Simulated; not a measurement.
Single-point calculation, with input and output: InHCl2

The run: single-point calculation of InHCl2. Method and program: RKS PBE0-D4/def2-TZVPP.

The geometry is a randomly displaced structure. Figures and captions count atoms from 1; the log counts them from 0 in places.

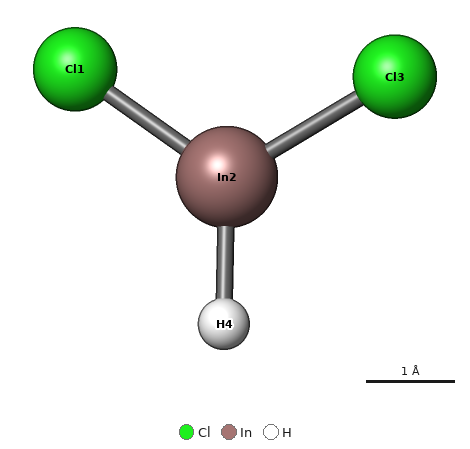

Fig. 1: The structure (ball-and-stick view, seen at a tilt; atoms are numbered from 1 in the order of the input). Sticks mark near contacts. Bond lengths as drawn: Cl–In 2.17 to 2.29 Å and H–In 1.70 Å.

## Summary

| quantity | value |
| --- | --- |
| outcome | converged |
| total energy | −30230.5474 eV |
| mean-field energy | −30230.4633 eV |
| dispersion energy | −0.0841 eV |
| SCF solution under orbital rotations | stable |
| largest force (length of the vector) | 2.672 eV/Å |
| dipole moment | 2.11 D |
| hardware | 2 CPU threads, shared host |
| wall time | 5.5 s (CPU time 9.8 s) |
| peak memory | 0.35 GiB |

## Input file
```yaml
crystal:
  periodic: [false, false, false]
  atoms:
    - {symbol: Cl, position_ang: [-1.635843, 0.701799, -0.936641]}
    - {symbol: In, position_ang: [0.151316, 0.118439, 0.148136]}
    - {symbol: Cl, position_ang: [0.616630, -2.126359, 0.113612]}
    - {symbol: H, position_ang: [1.301658, 1.201605, 0.776110]}
basis:
  gaussian: {orbitals: def2-TZVPP}
hamiltonian: {xc: pbe0, dispersion: d4}
output: {forces: true}
```

## The program's output
```
Functional definition: PBE0
  name "PBE0"
  cite "Adamo & Barone, J. Chem. Phys. 110, 6158 (1999) doi:10.1063/1.478522"
  cite "Perdew, Burke & Ernzerhof, Phys. Rev. Lett. 77, 3865 (1996) doi:10.1103/PhysRevLett.77.3865"
  parent pbe
  parameter a = 0.25
  parameter kappa = 0.804
  parameter beta = 0.06672455060314922
  exchange = (1 - a)*pbe_x(kappa = kappa, mu = beta*pi^2/3) + a*exact_x
  correlation = pbe_c(beta = beta)
1190 factors; their error is unknown
mean field evaluation 1: about -30229.0755 eV, gradient 2.3e1 eV
mean field evaluation 2: about -30228.6946 eV, gradient 2.8e1 eV
mean field evaluation 4: about -30230.3536 eV, gradient 7.4e-1 eV
mean field evaluation 8: about -30230.4632 eV, gradient 2.2e-1 eV
mean field evaluation 16: about -30230.4633 eV, gradient 4.2e-5 eV
mean field -30230.46328813 eV, -1110.9490348948 hartree, gradient 4.2e-5 eV, S^2 0.000000; 0 other end points of the search recorded, 0 dependent functions left out
the calculation of the forces begins
reference -30230.46332293 eV, -1110.9490361735 hartree; 28, 28 occupied and 120, 120 virtual orbitals, 1190 factors
Total energy: -30230.54744190 eV, -1110.9521274889 hartree
Atom 0 at    -1.635843     0.701799    -0.936641 Å, force    -2.257476     0.658287    -1.269044 eV/Å
Atom 1 at     0.151316     0.118439     0.148136 Å, force     2.312146    -0.190449     1.124297 eV/Å
Atom 2 at     0.616630    -2.126359     0.113612 Å, force     0.011050    -0.440454     0.039832 eV/Å
Atom 3 at     1.301658     1.201605     0.776110 Å, force    -0.065720    -0.027384     0.104915 eV/Å
Dipole moment:     0.131561     0.368525     0.200712 e Å
```

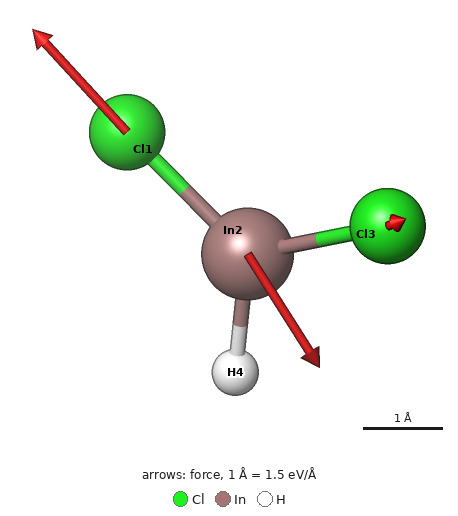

Fig. 2: Forces on the atoms as red arrows (ball-and-stick view, seen at a tilt; atoms are numbered from 1 in the order of the input); the smallest are left out. The largest act on Cl1 (2.67 eV/Å); In2 (2.58 eV/Å). The geometry is not a stationary point of this energy.

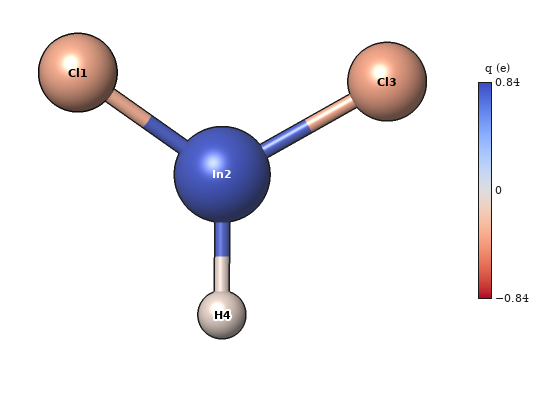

Fig. 3: Mulliken charges, as the colour of each atom (ball-and-stick view, seen on its broad side; atoms are numbered from 1 in the order of the input). By element: Cl −0.38 to −0.33, In +0.80 and H −0.09 e.
